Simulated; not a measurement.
## Run report: KCl, geometry relaxation

The run: geometry relaxation of KCl (Pm-3m, 2 atoms in the cell). Method and program: DFT r2SCAN, scalar-relativistic, plane waves, PAW, no spin polarisation.

The structure derives from an entry of the Crystallography Open Database. Figures and captions count atoms from 1; the log counts them from 0 in places.

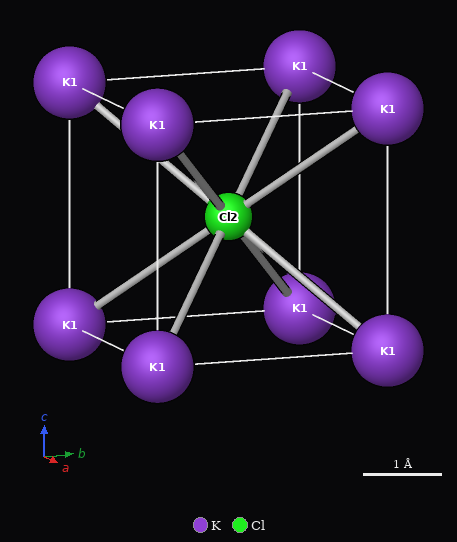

**Figure 1.** The input geometry (ball-and-stick view of the cell of the calculation, seen slightly off an axis; atoms are numbered from 1 in the order of the input). Near neighbours in the crystal (not all of them lie inside the picture): K has 8 Cl at 2.76 Å; Cl has 8 K at 2.76 Å.

**The input**
```yaml
crystal:
  lattice:
    - [3.1834282803, 0.0, 0.0]
    - [0.0, 3.1834282803, 0.0]
    - [0.0, 0.0, 3.1834282803]
  atoms:
    - { symbol: K, position: [0.0, 0.0, 0.0] }
    - { symbol: Cl, position: [0.5, 0.5, 0.5] }
basis:
  ecutwfc: 500
kpoints:
  mp_grid: { grid: [6, 6, 6] }
hamiltonian:
  xc: r2scan
scf:
  occupations: { method: gaussian, width: 0.1 }
output:
  forces: true
  stress: true
  eigenvalues: true
relax:
  adjacent_minimum: "off"
  f_tol: 0.05
  max_steps: 60
  cell: { stress_tol: 0.396, p_target: 39.6 }
```

Hardware: 1 thread of Arm Neoverse V2, 112 GiB of memory available, shared host.

Run as:
```bash
dft run input.yaml --threads 1 --pin off --max-ram 2560MiB --backend cpu --events-out ev --progress --plain --runs-dir out
```

**What the program printed**
```
Engine: dft, aarch64-unknown-linux-gnu
Pseudopotentials: kind: paw
Pseudopotential: K, paw, valence charge 9, recommended cutoff 500 eV (meta_gga), K.paw
Pseudopotential: Cl, paw, valence charge 7, recommended cutoff 500 eV (meta_gga), Cl.paw
Functional definition: r2SCAN
  parameter k0 = 0.174
  parameter k1 = 0.065
  parameter a1 = 4.9479
  exchange = r2scan_x(k0 = k0, k1 = k1, a1 = a1)
  correlation = r2scan_c
Crystal: 2 atoms, lattice volume = 32.262 Å³
Basis set: ecut = 500 eV, 799 PW (Γ), exchange–correlation on 96×96×96 points (64 copies of the dense FFT grid, shifted against one another)
Bands: 12, of which v1, the nominal top of the filled ones, is band 8 counted from 1 (7 counted from 0)
Symmetry: 48 space group operations
Space group: Pm-3m (ITA 221), of the structure as read, at distance tolerance 3.2e-5 Å
k-points: 20 of 216
Non-local potential: K, projectors of the file, l = 0: 3, l = 1: 2, l = 2: 2
Non-local potential: Cl, projectors of the file, l = 0: 2, l = 1: 2, l = 2: 2
PAW form: soft (Blöchl's): semilocal exchange-correlation on the pseudo side does not see the compensation charge
PAW frozen core: K, regenerated for the run's functional (the file was generated under x = pbe(κ = 0.804, μ = 0.2195149727645171), c = pbe(β = 0.06672455060314922))
PAW frozen core: Cl, regenerated for the run's functional (the file was generated under x = pbe(κ = 0.804, μ = 0.2195149727645171), c = pbe(β = 0.06672455060314922))
PAW one-centre angular grid: K, 302 points (default); XC on 160 Gauss nodes
PAW one-centre angular grid: Cl, 302 points (default); XC on 160 Gauss nodes
Initial density: superposition of atomic densities (neutral atoms: chi_scale 0, normalization atom), corrected by the library's trained network
Initial wavefunctions: pseudopotential atomic-orbital guess
Functional: x = r2scan, c = r2scan; τ floored in thin density (d = 2e-4 eV/Å³)
SCF iter   1: F=—  HF=-2628.707661 eV  |F-HF|=—  |Δ(HF+E_count)|=         —  Δρ=5.29e-3  dr2=4.25e-3  dr2_τ=1.32e-2  ethr=1.77e-3  ⟨swp⟩=6.8  Hψ=1618  notcnv=0
preconditioner: auto → none  [insulator: Δε(μ)=5.652 eV  Ē_g=17.564 eV  σ=0.100 eV  W_gap=1.00  n_scr=6 (ndim 8)  ℏωp=24.5 eV  f_vac=0.000  D(μ)=0.00/eV (n_scr^D=0)  ε∞_Penn≈2.9]
SCF iter   2: F=—  HF=-2628.751840 eV  |F-HF|=—  |Δ(HF+E_count)|=   4.42e-2  Δρ=2.52e-3  dr2=6.78e-4  dr2_τ=7.76e-5  ethr=2.66e-5  ⟨swp⟩=2.0  Hψ=628  notcnv=0
SCF iter   3: F=—  HF=-2628.751692 eV  |F-HF|=—  |Δ(HF+E_count)|=   1.49e-4  Δρ=8.33e-4  dr2=7.04e-5  dr2_τ=1.30e-5  ethr=4.24e-6  ⟨swp⟩=2.1  Hψ=382  notcnv=0
SCF iter   4: F=—  HF=-2628.751707 eV  |F-HF|=—  |Δ(HF+E_count)|=   1.53e-5  Δρ=8.20e-5  dr2=7.23e-7  dr2_τ=1.01e-6  ethr=4.40e-7  ⟨swp⟩=2.1  Hψ=313  notcnv=0
iter 5 did not close the SCF: its close was put off for the readings that it lacked (scf_convergence_deferred on its scf_iter line)
SCF iter   5: F=-2628.751708 eV  HF=-2628.751708 eV  |F-HF|=6.30e-9  |Δ(HF+E_count)|=   4.42e-7  Δρ=6.35e-6  dr2=5.45e-9  dr2_τ=2.30e-9  ethr=4.52e-9  ⟨swp⟩=2.5  Hψ=411  notcnv=0
SCF iter   6: F=-2628.751708 eV  HF=-2628.751708 eV  |F-HF|=2.64e-10  |Δ(HF+E_count)|=   8.21e-9  Δρ=1.21e-6  dr2=5.20e-10  dr2_τ=8.99e-11  ethr=3.40e-11  ⟨swp⟩=2.2  Hψ=850  notcnv=0
SCF 1 converged in 6 iterations: F = -2628.751708 eV  dr2 = 5.20e-10
  greatest PAW one-centre occupation: 0.990 electrons in one spin orbital (limit 2), on the K atom at site 0 (counted from 0), in its partial waves of l = 0
relax step   1: F+E_penalty+E_count = -2628.75170766 eV  Δ(F+E_penalty+E_count) = +0.000e0 eV  max|allowed force component| = 1.407e-29 eV/Å  Δτ_max = 0.0000 Å  P = +39.583 GPa  Ω = 32.262 Å³  (6 SCF iters, dr2 threshold 1.00e-7 eV, accepted)
Initial density: handed on by an earlier stage of this run
Initial wavefunctions: pseudopotential atomic-orbital guess (no wavefunctions were taken with the density)
iter 1 solved again at ethr=7.06e-7 eV; its pass at ethr=3.10e-3 eV (dr2=1.13e-4 eV) is discarded
SCF iter   1: F=—  HF=-2628.751706 eV  |F-HF|=—  |Δ(HF+E_count)|=         —  Δρ=2.71e-6  dr2=2.48e-9  dr2_τ=3.67e-10  ethr=7.06e-7  ⟨swp⟩=2.5  Hψ=2153  notcnv=0
eigensolver tolerance schedule: the retry pair's looser diagonalisation over-reported the residual by 45487.87 of it (diagonalisation noise at an unbounded share of the residual, at the tolerance the schedule requests for it); recorded, not acted on — ethr = c·dr2/N_el stays at c = 1.0e-1
preconditioner: auto → none  [insulator: Δε(μ)=5.704 eV  Ē_g=17.559 eV  σ=0.100 eV  W_gap=1.00  n_scr=6 (ndim 8)  ℏωp=24.5 eV  f_vac=0.001  D(μ)=0.00/eV (n_scr^D=0)  ε∞_Penn≈2.9]
SCF iter   2: F=—  HF=-2628.751708 eV  |F-HF|=—  |Δ(HF+E_count)|=   1.74e-6  Δρ=1.36e-6  dr2=5.68e-10  dr2_τ=2.86e-10  ethr=7.84e-12  ⟨swp⟩=4.3  Hψ=1440  notcnv=0
SCF iter   3: F=-2628.751708 eV  HF=-2628.751708 eV  |F-HF|=5.87e-11  |Δ(HF+E_count)|=  2.20e-10  Δρ=6.17e-7  dr2=9.54e-11  dr2_τ=1.55e-11  ethr=3.55e-12  ⟨swp⟩=2.4  Hψ=785  notcnv=0
SCF 2 converged in 3 iterations: F = -2628.751708 eV  dr2 = 9.54e-11
relax step   2: F+E_penalty+E_count = -2628.75170766 eV  Δ(F+E_penalty+E_count) = -1.560e-10 eV  max|allowed force component| = 8.940e-30 eV/Å  Δτ_max = 0.0000 Å  P = +39.583 GPa  Ω = 32.262 Å³  stress off target by 1.73e-2 GPa  SCF on the basis re-selected at this cell (its energy is not comparable with the rows above)  (3 SCF iters)
basis re-selected at this cell: Δ(F+E_penalty+E_count) = -1.560e-10 eV, ΔP = +0.000 GPa vs the last step (what re-selecting the basis moved, of the pressure what is left beyond the Pulay correction that the steps carried, after the strain that the cell walked since its last selection, with what the two solves' SCF thresholds leave and, on support functions, any second-order correction that the steps lacked; it is no measure of the basis error at this ecutwfc). This SCF's stress stands 1.73e-2 GPa from its target on what of the cell is left free (relax.cell.stress_tol is 3.96e-1 GPa) and its largest allowed force component is 8.94e-30 eV/Å (relax.f_tol is 5.00e-2 eV/Å): within both
SCF converged after 3 iterations
Free energy (F): -2628.751708 eV
Harris-Foulkes:  -2628.751708 eV  (|F-HF|=5.87e-11)
Internal energy: -2628.751708 eV  (E = F + TS)
E sigma→0 (E₀):  -2628.751708 eV
Fermi energy:    10.907139 eV
--- Per-component energies (eV) ---
  E_band       = -36.257829
  E_kinetic    = 428.471081
  E_local      = -499.624624  (includes V_loc(G=0)·N_el)
  E_nonlocal   = 42.050715
  E_hartree    = 162.175392
  E_xc         = -243.628988
  E_vxc        = -327.730934  (∫ρ·V_xc dr)
  E_paw        = -1455.126843  (= ΣΔE_a)
  E_vpaw       = -21.189084  (= ΣTr[D̂ρ^β])
  E_aug_tail   = 0.000032  (compensation charges beyond the density's cutoff)
  E_vtau       = 17.414030  (kinetic-family band-sum trace: ∫τ·v_τ [+ j·A + Jᵃ·Aᵃ] dr)
  E_ewald      = -1062.735881
  E_core_change = -0.332592  (= ΣΔE_core)
  E_smearing   = -0.000000  (= −TS)
  E_closure    = -0.000000  (closes the sum)
  Σ components = -2628.751708   (vs F -2628.751708, Δ=0.00e0)
--- Forces (eV/Å), atoms counted from 1 ---
  atom   1  K     -0.00000000    -0.00000000     0.00000000
  atom   2  Cl     0.00000000    -0.00000000     0.00000000
  max |Σ_I F_I| component: 1.58e-29 eV/Å
--- Stress (GPa, compression-positive) ---
       39.582704       0.000000       0.000000
       -0.000000      39.582704       0.000000
        0.000000       0.000000      39.582704
  P = ⅓ Tr σ = 39.5827 GPa (395.827 kbar)
--- Band table (eV; the first three rows and the last of 20) ---
  k-point 0: bands = ["-20.8580", "-6.6589", "-3.1768", "-3.1768", "-3.1768", "7.8747", "7.8747", "7.8747", "13.7588", "13.7588", "17.7507", "20.3979"]
  k-point 1: bands = ["-20.8094", "-6.8614", "-3.1211", "-3.1211", "-3.0460", "6.7809", "7.7557", "7.7557", "14.1240", "15.0544", "18.7159", "20.3916"]
  k-point 2: bands = ["-20.7097", "-7.2758", "-3.0062", "-3.0062", "-2.6866", "5.0691", "7.5079", "7.5079", "15.1697", "17.7664", "19.9592", "20.2663"]
  k-point 19: bands = ["-20.3645", "-5.2490", "-3.8837", "-3.8837", "-3.8837", "4.6120", "4.6120", "4.6120", "19.5969", "19.5969", "19.5969", "21.5949"]
--- Relaxed structure (1 steps of the walk, 1 accepted, 1 SCFs on fresh bases) ---
  F+E_penalty+E_count = -2628.75170766 eV   max|allowed force component| = 8.940e-30 eV/Å   (the final SCF, on the basis selected at the relaxed cell)
  cell:  # Å, volume = 32.2615 Å³
    - [3.1834282803, 0.0, 0.0]
    - [0.0, 3.1834282803, 0.0]
    - [0.0, 0.0, 3.1834282803]
  atoms:
    - { symbol: K, position: [0.0, 0.0, 0.0] }
    - { symbol: Cl, position: [0.49999999999999994, 0.49999999999999994, 0.49999999999999994] }
```

**Trajectory as extended XYZ (Å, eV, eV/Å), 2 frames, from step=1 to step=2**
```
2
Lattice="3.1834 0.0000 0.0000 0.0000 3.1834 0.0000 0.0000 0.0000 3.1834" Properties=species:S:1:pos:R:3:forces:R:3 step=1 energy=-2628.75171 pressure_GPa=39.58
K     0.0000    0.0000    0.0000    0.0000   0.0000   0.0000
Cl    1.5917    1.5917    1.5917    0.0000   0.0000   0.0000
2
Lattice="3.1834 0.0000 0.0000 0.0000 3.1834 0.0000 0.0000 0.0000 3.1834" Properties=species:S:1:pos:R:3:forces:R:3 step=2 energy=-2628.75171 pressure_GPa=39.58
K     0.0000    0.0000    0.0000    0.0000   0.0000   0.0000
Cl    1.5917    1.5917    1.5917    0.0000   0.0000   0.0000
```

**Results in brief**

| quantity | value |
| --- | --- |
| outcome | converged |
| space group (tolerance 0.01 Å) | Pm-3m (221) |
| electrons treated | 16 |
| free energy | −2628.7517 eV |
| Fermi energy | 10.907 eV |
| gap on the k-point mesh | 5.70 eV |
| pressure | 39.58 GPa |
| final volume | 32.26 Å³ |
| largest force (length of the vector) at the end | under 0.001 eV/Å |
| final cell | a = 3.183 Å, b = 3.183 Å, c = 3.183 Å, α = 90.00°, β = 90.00°, γ = 90.00° |
| wall time | 3.1 s |
| peak memory | 0.33 GiB |

The cell was relaxed to the target pressure of the input; what is minimised is then the enthalpy E + pV.
